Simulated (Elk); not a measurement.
# Which kernel shows the exciton? All-electron spectra of CdTe (F-43m)

Wanted: ε₂ and ε(0) of CdTe (F-43m) at five levels, with cost.

Method: PBE with a scissors shift, linear response and BSE, all-electron APW+lo, in Elk 11.2.3 (patched build).

### Step 1. The structure

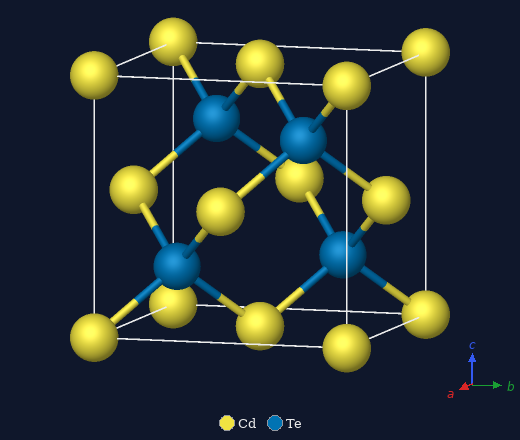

The cell as given, slightly off an axis (cadmium yellow, tellurium blue). This picture shows the conventional cell, with its axes. Bonds to atoms that aren't drawn are left out. Some periodic images of atoms are drawn too.

Coordinates:

```cif
data_structure
_symmetry_space_group_name_H-M 'P 1'
_symmetry_Int_Tables_number 1
_cell_length_a 4.5821
_cell_length_b 4.5821
_cell_length_c 4.5821
_cell_angle_alpha 60.000
_cell_angle_beta 60.000
_cell_angle_gamma 60.000
_cell_volume 68.02
loop_
_atom_site_label
_atom_site_type_symbol
_atom_site_fract_x
_atom_site_fract_y
_atom_site_fract_z
_atom_site_occupancy
Cd1 Cd 0.00000 0.00000 0.00000 1
Te2 Te 0.25000 0.25000 0.25000 1
```

The cell and positions come from the Crystallography Open Database and are kept as given unless a step says otherwise. Spin-orbit coupling is left out unless a step names it.

### Step 2. Ground state

Input file elk.in:

```
tasks
  0

xctype
  20

rgkmax
  8.5

gmaxvr
  18.0

lmaxapw
  10

lmaxo
  8

nxlo
  2

lorbcnd
  .true.

autolinengy
  .true.

tshift
  .false.

ngridk
  6 6 6

swidth
  0.0005

maxscl
  80

sppath
  './'

avec
  0.0000000000 6.1227126438 6.1227126438
  6.1227126438 0.0000000000 6.1227126438
  6.1227126438 6.1227126438 0.0000000000

atoms
  2
  'Cd.in'
  1
  0.0000000000 0.0000000000 0.0000000000
  'Te.in'
  1
  0.2500000000 0.2500000000 0.2500000000
```

The run is started by

```
OMP_NUM_THREADS=4 elk > log
```

Numbers of over 12 decimals in the logs are rounded to 6 here.

What it wrote:

```text
┌─────────────────────────┐
│ Elk code version 11.2.3 │
└─────────────────────────┘

All units are atomic (Hartree, Bohr, etc.)

┌─────────────────────────────────────────────────┐
│ Ground-state run starting from atomic densities │
└─────────────────────────────────────────────────┘

Lattice vectors :
   0.000000000       6.122712644       6.122712644
   6.122712644       0.000000000       6.122712644
   6.122712644       6.122712644       0.000000000

Reciprocal lattice vectors :
 -0.5131047032      0.5131047032      0.5131047032
  0.5131047032     -0.5131047032      0.5131047032
  0.5131047032      0.5131047032     -0.5131047032

Unit cell volume      :    459.0517289
Brillouin zone volume :   0.5403535110

Muffin-tin inner radius fraction :   0.1000000000E-01

Nuclei treated as point charges

Species : 1 (Cd)
 parameters loaded from : Cd.in
 name : cadmium
 nuclear charge    :   -48.00000000
 electronic charge :    48.00000000
 atomic mass :    204912.7176
 muffin-tin radius :    2.600000000
 number of radial points in muffin-tin :   1193
 inner part over the whole radius :   0.9972693929E-02
 number on inner part of muffin-tin    :    850
 approximate nuclear radius :   0.8708852602E-04
 number of mesh points to nuclear radius :    426
 atomic positions (lattice), magnetic fields (Cartesian) :
  1 :   0.00000000  0.00000000  0.00000000    0.00000000  0.00000000  0.00000000

Species : 2 (Te)
 parameters loaded from : Te.in
 name : tellurium
 nuclear charge    :   -52.00000000
 electronic charge :    52.00000000
 atomic mass :    232600.5708
 muffin-tin radius :    2.600000000
 number of radial points in muffin-tin :   1193
 inner part over the whole radius :   0.9992174838E-02
 number on inner part of muffin-tin    :    851
 approximate nuclear radius :   0.8944870508E-04
 number of mesh points to nuclear radius :    430
 atomic positions (lattice), magnetic fields (Cartesian) :
  1 :   0.25000000  0.25000000  0.25000000    0.00000000  0.00000000  0.00000000

Total number of atoms per unit cell :    2
Total muffin-tin volume :    147.2443533
 ratio of muffin-tin to unit cell volume :   0.3207576489

Spin treatment :
 spin-unpolarised

Number of Bravais lattice symmetries :   48
Number of crystal symmetries         :   24
Crystal has no inversion symmetry
Complex Hermitian eigensolver will be used

k-point grid :      6     6     6
k-point offset :    0.000000000       0.000000000       0.000000000
k-point set is reduced with full crystal symmetry group
Total number of k-points :       22

Muffin-tin radius times maximum |G+k| :    8.500000000
 using average radius
Maximum |G+k| for APW functions       :    3.269230769
Maximum (1/2)|G+k|²                   :    5.343934911
Maximum |G| for potential and density :    18.00000000
Constant for pseudocharge density :   12
 order of it for each species :   19  19
[...]
core electron kinetic       :      12702.483873207
 Coulomb                     :     -25116.919758055
 Coulomb potential           :     -20120.084548564
 nuclear-nuclear             :     -1100.9929421090
 electron-nuclear            :     -27932.470523667
 Hartree                     :      3916.5437077210
 Madelung                    :     -15056.877483773
 xc potential                :     -439.14159067883
 exchange                    :     -325.50226078642
 correlation                 :     -5.379574
 electron entropic           :    -0.10209980167072E-11
 total energy                :     -12393.415583554

Difference between fixed linearisation and Fermi energies (dlefe) :  -0.2182638429

Density of states at Fermi energy :   0.1999573885E-06
 (states/Hartree/unit cell)

Estimated indirect band gap :   0.3970301085E-01
 from k-point 1 to k-point 1
Estimated direct band gap   :   0.3970301085E-01
 at k-point 1

Charges :
 core                        :    66.00000000
 valence                     :    34.00000000
 interstitial                :    3.327599518
 muffin-tins (core leakage)
  species : 1 (Cd)
   atom 1                    :    46.53407810     (  0.2526708303E-03)
  species : 2 (Te)
   atom 1                    :    50.13832239     (  0.4041369732E-03)
 total in muffin-tins        :    96.67240048
 total calculated charge     :    99.99942038
 total charge                :    100.0000000
 error                       :   0.5796163220E-03

[... loops left out ...]

┌──────────────────┐
│ Loop number : 16 │
└──────────────────┘

Energies :
 Fermi                       :     0.130077
 sum of occupied eigenvalues :     -7494.7231769279
 electron kinetic            :      13055.130950519
 core electron kinetic       :      12701.627557296
 Coulomb                     :     -25117.139752146
 Coulomb potential           :     -20117.947304179
 nuclear-nuclear             :     -1100.9929421090
 electron-nuclear            :     -27934.742619538
 Hartree                     :      3918.5958095013
 Madelung                    :     -15058.166100057
 xc potential                :     -431.90682326754
 exchange                    :     -325.57437552303
 correlation                 :     -5.381083
 electron entropic           :    -0.10219097076796E-11
 total energy                :     -12392.964260298

Difference between fixed linearisation and Fermi energies (dlefe) :  -0.2423284165

Density of states at Fermi energy :   0.1999573601E-06
 (states/Hartree/unit cell)

Estimated indirect band gap :   0.2811506511E-01
 from k-point 1 to k-point 1
Estimated direct band gap   :   0.2811506511E-01
 at k-point 1

Charges :
 core                        :    66.00000000
 valence                     :    34.00000000
 interstitial                :    3.297434019
 muffin-tins (core leakage)
  species : 1 (Cd)
   atom 1                    :    46.66047084     (  0.2434988622E-03)
  species : 2 (Te)
   atom 1                    :    50.04209514     (  0.4022717530E-03)
 total in muffin-tins        :    96.70256598
 total calculated charge     :    99.99943709
 total charge                :    100.0000000
 error                       :   0.5629111636E-03

┌──────────────────────────────┐
│ Self-consistent loop stopped │
└──────────────────────────────┘

Warning : core states of species 1 leak from the muffin-tin :   0.2434988622E-03

Warning : core states of species 2 leak from the muffin-tin :   0.4022717530E-03

Wrote STATE.OUT
```

Elapsed: 23 s, on 4 threads of Arm Neoverse V1, shared host; peak memory 0.22 GiB.

Gap 0.77 eV, least direct gap 0.77 eV on this mesh.

### Step 3. TB09 potential

Changes to elk.in since step 2:

```diff
@@ -4,3 +4,3 @@
 xctype
-  20
+  100 208 12
 
@@ -18,9 +18,3 @@
 
-nxlo
-  2
-
 lorbcnd
-  .true.
-
-autolinengy
   .true.
@@ -37,3 +31,15 @@
 maxscl
-  80
+  200
+
+mixtype
+  1
+
+epspot
+  1.e-5
+
+epsengy
+  1.0
+
+beta0
+  0.05
```

The run is started by

```
OMP_NUM_THREADS=4 elk > log
```

What it wrote:

```text
┌─────────────────────────┐
│ Elk code version 11.2.3 │
└─────────────────────────┘

All units are atomic (Hartree, Bohr, etc.)

┌─────────────────────────────────────────────────┐
│ Ground-state run starting from atomic densities │
└─────────────────────────────────────────────────┘

Lattice vectors :
   0.000000000       6.122712644       6.122712644
   6.122712644       0.000000000       6.122712644
   6.122712644       6.122712644       0.000000000

Reciprocal lattice vectors :
 -0.5131047032      0.5131047032      0.5131047032
[...]
species : 2 (Te)
   atom 1                    :    50.15681040     (  0.3861960280E-03)
 total in muffin-tins        :    96.75097995
 total calculated charge     :    99.99947956
 total charge                :    100.0000000
 error                       :   0.5204384078E-03

Tran-Blaha '09 constant c :    1.241645981

┌──────────────────────────────┐
│ Self-consistent loop stopped │
└──────────────────────────────┘

Warning : core states of species 1 leak from the muffin-tin :   0.2286336210E-03

Warning : core states of species 2 leak from the muffin-tin :   0.3861960280E-03

Wrote STATE.OUT
[key lines of the parts left out:]
total energy                :     -12061.661925716
```

Run time: 8.4 min. Hardware: 4 threads; peak memory 0.27 GiB.

Gap 1.88 eV, least direct gap 1.88 eV on this mesh. The potential's own target was not met, but the gap had settled. The shift taken is 1.111 eV.

### Step 4. Shifted mesh for spectra

Spectra converge faster on a mesh shifted off the symmetry points, so the states are solved again there.

Changes to elk.in since step 3:

```diff
@@ -4,3 +4,3 @@
 xctype
-  100 208 12
+  20
 
@@ -18,3 +18,9 @@
 
+nxlo
+  2
+
 lorbcnd
+  .true.
+
+autolinengy
   .true.
@@ -25,3 +31,3 @@
 ngridk
-  6 6 6
+  4 4 4
 
@@ -31,15 +37,9 @@
 maxscl
-  200
+  80
 
-mixtype
-  1
+vkloff
+  0.05 0.15 0.25
 
-epspot
-  1.e-5
-
-epsengy
-  1.0
-
-beta0
-  0.05
+nempty
+  10
```

The run is started by

```
OMP_NUM_THREADS=4 elk > log
```

What it wrote:

```text
┌─────────────────────────┐
│ Elk code version 11.2.3 │
└─────────────────────────┘

All units are atomic (Hartree, Bohr, etc.)

┌─────────────────────────────────────────────────┐
│ Ground-state run starting from atomic densities │
└─────────────────────────────────────────────────┘

Lattice vectors :
   0.000000000       6.122712644       6.122712644
   6.122712644       0.000000000       6.122712644
   6.122712644       6.122712644       0.000000000

Reciprocal lattice vectors :
 -0.5131047032      0.5131047032      0.5131047032
[...]
species : 1 (Cd)
   atom 1                    :    46.65944566     (  0.2434952232E-03)
  species : 2 (Te)
   atom 1                    :    50.04585967     (  0.4024248049E-03)
 total in muffin-tins        :    96.70530533
 total calculated charge     :    99.99943684
 total charge                :    100.0000000
 error                       :   0.5631639503E-03

┌──────────────────────────────┐
│ Self-consistent loop stopped │
└──────────────────────────────┘

Warning : core states of species 1 leak from the muffin-tin :   0.2434952232E-03

Warning : core states of species 2 leak from the muffin-tin :   0.4024248049E-03

Wrote STATE.OUT
[key lines of the parts left out:]
total energy                :     -12392.963226135
```

It took 54 s on 4 threads; peak memory 0.24 GiB.

Gap 1.14 eV, least direct gap 1.14 eV on this mesh.

### Step 5. Independent particles

The simplest spectrum: a sum over transitions, no local fields.

Changes to elk.in since step 4:

```diff
@@ -1,3 +1,4 @@
 tasks
-  0
+  120
+  121
 
@@ -33,8 +34,2 @@
 
-swidth
-  0.0005
-
-maxscl
-  80
-
 vkloff
@@ -44,2 +39,20 @@
   10
+
+swidth
+  0.00551
+
+scissor
+  0.04083
+
+gmaxrf
+  2.5
+
+wplot
+  217 100 0
+  0.0 0.3997
+
+optcomp
+  1 1
+  2 2
+  3 3
```

The run is started by

```
OMP_NUM_THREADS=4 elk > log
```

What it wrote:

```text
┌─────────────────────────────────┐
│ Elk code version 11.2.3 started │
└─────────────────────────────────┘

Info(readinput): the functional depends on the density's gradient
 muffin-tin radial points multiplied by    2.00000
 (not where nrmtscf is given)

┌────────────────────┐
│ Current task : 120 │
└────────────────────┘

Info(genpmat): 1 of 64 k-points
Info(genpmat): 2 of 64 k-points
[... further progress lines ...]

Info(writepmat):
 momentum matrix elements written to file PMAT.OUT

┌────────────────────┐
│ Current task : 121 │
└────────────────────┘
Info(dielectric): 1 of 64 k-points
Info(dielectric): 2 of 64 k-points
[... further progress lines ...]

Info(dielectric):
 dielectric tensor written to EPSILON_ij.OUT
 optical conductivity written to SIGMA_ij.OUT
 for components
  i = 1, j = 1
  i = 2, j = 2
  i = 3, j = 3

┌──────────────────┐
│ Elk code stopped │
└──────────────────┘
```

Wall time 2.1 s (4 threads); peak memory 0.16 GiB; 8.3 s of CPU time.

ε(0) = 8.73, tallest peak 22.0 at 5.56 eV.

### Step 6. RPA with local fields

Local fields come in through the Hartree kernel.

Changes to elk.in since step 5:

```diff
@@ -1,4 +1,3 @@
 tasks
-  120
-  121
+  320
 
@@ -47,3 +46,3 @@
 gmaxrf
-  2.5
+  1.5
 
@@ -57,2 +56,5 @@
   3 3
+
+fxctype
+  1
```

The run is started by

```
OMP_NUM_THREADS=4 elk > log
```

What it wrote:

```text
┌─────────────────────────────────┐
│ Elk code version 11.2.3 started │
└─────────────────────────────────┘

Info(readinput): the functional depends on the density's gradient
 muffin-tin radial points multiplied by    2.00000
 (not where nrmtscf is given)

┌────────────────────┐
│ Current task : 320 │
└────────────────────┘
Info(tddftlr): 1 of 64 k-points
Info(tddftlr): 2 of 64 k-points
[... further progress lines ...]

Info(tddftlr):
 Dielectric tensor written to EPSILON_TDDFT_ij.OUT
 Inverse written to EPSINV_TDDFT_ij.OUT
 Macroscopic part written to EPSM_TDDFT_ij.OUT
 for components
  i = 1, j = 1
  i = 2, j = 2
  i = 3, j = 3

 Faraday angle parameters Δδ and Δβ written to FARADAY.OUT
 MOKE Kerr angle written to KERR_TDDFT.OUT
 Magnetic linear dichroism (MLD) spectrum written to MLD.OUT

 Note that the q-vector is zero and therefore the head of the
 tensor is a 3 × 3 matrix and the wings are 3 × ngrf matrices

┌──────────────────┐
│ Elk code stopped │
└──────────────────┘
```

The job ended after 9 s (4 threads; peak memory 0.17 GiB).

ε(0) = 8.08, tallest peak 19.2 at 5.61 eV.

### Step 7. Bootstrap kernel

The bootstrap kernel is long-ranged and tied to the screening, and can bind an exciton.

Changes to elk.in since step 6:

```diff
@@ -58,3 +58,3 @@
 fxctype
-  1
+  210
```

The run is started by

```
OMP_NUM_THREADS=4 elk > log
```

What it wrote:

```text
┌─────────────────────────────────┐
│ Elk code version 11.2.3 started │
└─────────────────────────────────┘

Info(readinput): the functional depends on the density's gradient
 muffin-tin radial points multiplied by    2.00000
 (not where nrmtscf is given)

┌────────────────────┐
│ Current task : 320 │
└────────────────────┘
Info(tddftlr): 1 of 64 k-points
Info(tddftlr): 2 of 64 k-points
[... further progress lines ...]
Info(tddftlr): done 10 bootstrap iterations
 head of matrix v⁻¹⸍² f_xc v⁻¹⸍² :   0.1012674272
  multiplied by -4π gives α :   -1.272564021

Info(tddftlr):
 Dielectric tensor written to EPSILON_TDDFT_ij.OUT
 Inverse written to EPSINV_TDDFT_ij.OUT
 Macroscopic part written to EPSM_TDDFT_ij.OUT
 for components
  i = 1, j = 1
  i = 2, j = 2
  i = 3, j = 3

 Faraday angle parameters Δδ and Δβ written to FARADAY.OUT
 MOKE Kerr angle written to KERR_TDDFT.OUT
 Magnetic linear dichroism (MLD) spectrum written to MLD.OUT

 Note that the q-vector is zero and therefore the head of the
 tensor is a 3 × 3 matrix and the wings are 3 × ngrf matrices

┌──────────────────┐
│ Elk code stopped │
└──────────────────┘
```

Elapsed: 9.2 s, on 4 threads; peak memory 0.17 GiB; 35 s of CPU time.

ε(0) = 8.83, tallest peak 18.9 at 3.71 eV.

### Step 8. Adiabatic LDA kernel

A local kernel lacks the 1/q² term that binds excitons in a solid.

Changes to elk.in since step 7:

```diff
@@ -58,3 +58,3 @@
 fxctype
-  210
+  3
```

The run is started by

```
OMP_NUM_THREADS=4 elk > log
```

What it wrote:

```text
┌─────────────────────────────────┐
│ Elk code version 11.2.3 started │
└─────────────────────────────────┘

Info(readinput): the functional depends on the density's gradient
 muffin-tin radial points multiplied by    2.00000
 (not where nrmtscf is given)

┌────────────────────┐
│ Current task : 320 │
└────────────────────┘
Info(tddftlr): 1 of 64 k-points
Info(tddftlr): 2 of 64 k-points
[... further progress lines ...]

Info(tddftlr):
 Dielectric tensor written to EPSILON_TDDFT_ij.OUT
 Inverse written to EPSINV_TDDFT_ij.OUT
 Macroscopic part written to EPSM_TDDFT_ij.OUT
 for components
  i = 1, j = 1
  i = 2, j = 2
  i = 3, j = 3

 Faraday angle parameters Δδ and Δβ written to FARADAY.OUT
 MOKE Kerr angle written to KERR_TDDFT.OUT
 Magnetic linear dichroism (MLD) spectrum written to MLD.OUT

 Note that the q-vector is zero and therefore the head of the
 tensor is a 3 × 3 matrix and the wings are 3 × ngrf matrices

┌──────────────────┐
│ Elk code stopped │
└──────────────────┘
```

Run time: 12 s. Hardware: 4 threads; peak memory 0.17 GiB; 38 s of CPU time.

ε(0) = 8.43, tallest peak 19.1 at 5.56 eV.

### Step 9. Inverse dielectric matrix

The static inverse dielectric matrix screens the electron-hole attraction in the next steps.

Changes to elk.in since step 8:

```diff
@@ -1,3 +1,3 @@
 tasks
-  320
+  180
 
@@ -46,3 +46,3 @@
 gmaxrf
-  1.5
+  2.5
 
@@ -56,5 +56,2 @@
   3 3
-
-fxctype
-  3
```

The run is started by

```
OMP_NUM_THREADS=4 elk > log
```

What it wrote:

```text
┌─────────────────────────────────┐
│ Elk code version 11.2.3 started │
└─────────────────────────────────┘

Info(readinput): the functional depends on the density's gradient
 muffin-tin radial points multiplied by    2.00000
 (not where nrmtscf is given)

┌────────────────────┐
│ Current task : 180 │
└────────────────────┘

Info(epsinv): 1 of 10 q-points
Info(epsinv): 2 of 10 q-points
[... further progress lines ...]

Info(writeepsinv):
 inverse RPA dielectric function, ϵ⁻¹(G,G',q,w), written to EPSINV.OUT

┌──────────────────┐
│ Elk code stopped │
└──────────────────┘
```

The job ended after 3.1 min (4 threads; peak memory 0.18 GiB).

### Step 10. BSE

Light makes an electron and a hole together. The Bethe-Salpeter equation adds their screened attraction and their exchange, in a window of bands around the gap.

Changes to elk.in since step 9:

```diff
@@ -1,3 +1,5 @@
 tasks
-  180
+  185
+  186
+  187
 
@@ -57,2 +59,8 @@
 
+nvbse
+  3
+
+ncbse
+  3
+
 sppath
```

The run is started by

```
OMP_NUM_THREADS=4 elk > log
```

What it wrote:

```text
┌─────────────────────────────────┐
│ Elk code version 11.2.3 started │
└─────────────────────────────────┘

Info(readinput): the functional depends on the density's gradient
 muffin-tin radial points multiplied by    2.00000
 (not where nrmtscf is given)

┌────────────────────┐
│ Current task : 185 │
└────────────────────┘

Info(writehmlbse): setting up BSE Hamiltonian matrix
Info(hmlxbse): 1 of 64 k-points
Info(hmlxbse): 2 of 64 k-points
[... further progress lines ...]

Info(writehmlbse): BSE Hamiltonian matrix written to HMLBSE.OUT

┌────────────────────┐
│ Current task : 186 │
└────────────────────┘
Info(writeevbse): diagonalising the BSE Hamiltonian matrix

Info(writeevbse):
 BSE eigenvectors and eigenvalues written to EVBSE.OUT
 BSE eigenvalues written to EIGVAL_BSE.OUT

┌────────────────────┐
│ Current task : 187 │
└────────────────────┘

Info(dielectric_bse):
 dielectric tensor written to EPSILON_BSE_ij.OUT
 for components
  i = 1, j = 1
  i = 2, j = 2
  i = 3, j = 3

┌──────────────────┐
│ Elk code stopped │
└──────────────────┘
```

Elapsed: 59 s, on 4 threads; peak memory 0.19 GiB; 4.2 min of CPU time.

ε(0) = 9.42, tallest peak 22.7 at 3.26 eV; lowest state 1.978 eV.

The ε₂, BSE has structure finer than the step of the table below, so its rows give means over 0.5 eV, whole bins alone (the curve runs from 0 to 10.8 eV). Peaks (eV: height): 2.00: 12.6, 3.26: 22.7, 5.01: 17.2, 6.87: 6.81.

Broadening 0.15 eV; scissors 1.11 eV from TB09; shifted mesh; transition window only; mean of xx, yy and zz. Limits: finite bands, cutoff and mesh; exciton not shown settled in the k mesh. ε₂, BSE against photon energy; means over each step:

```csv
photon energy (eV),"ε₂, BSE"
0.5,0.150
1.0,0.418
1.5,1.61
2.0,8.30
2.5,3.40
3.0,11.5
3.5,16.0
4.0,4.11
4.5,9.21
5.0,15.3
5.5,6.71
6.0,3.41
6.5,4.69
7.0,5.48
7.5,3.01
8.0,2.48
8.5,1.73
9.0,1.37
9.5,0.773
10.0,0.359
10.5,0.239
```

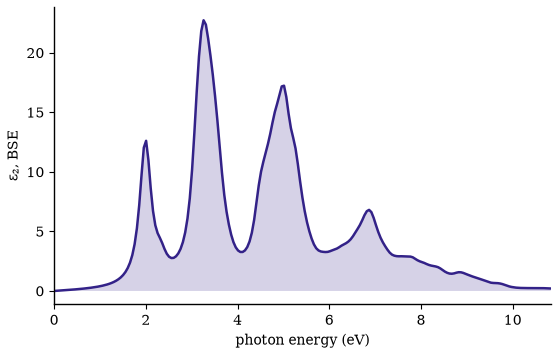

ε₂, BSE, plotted against photon energy.

(Part 1 of 2 ends here.)

[Paths, hosts, dates, memory and timing lines, banners, echoed tables and standing remarks are left out of the program output.]

[Logs are printed without paths, hosts, clocks, repeated set-up lines and the standing remarks that a program may print on its own settings, such as how far it seeks lower states.]

[Runs of the session that timed out or met a known fault of the program may be left out.]

[Hosts, paths, dates, database ids (printed as entryN), source tags and the programs' standing remarks are cut or masked in the printed files.]
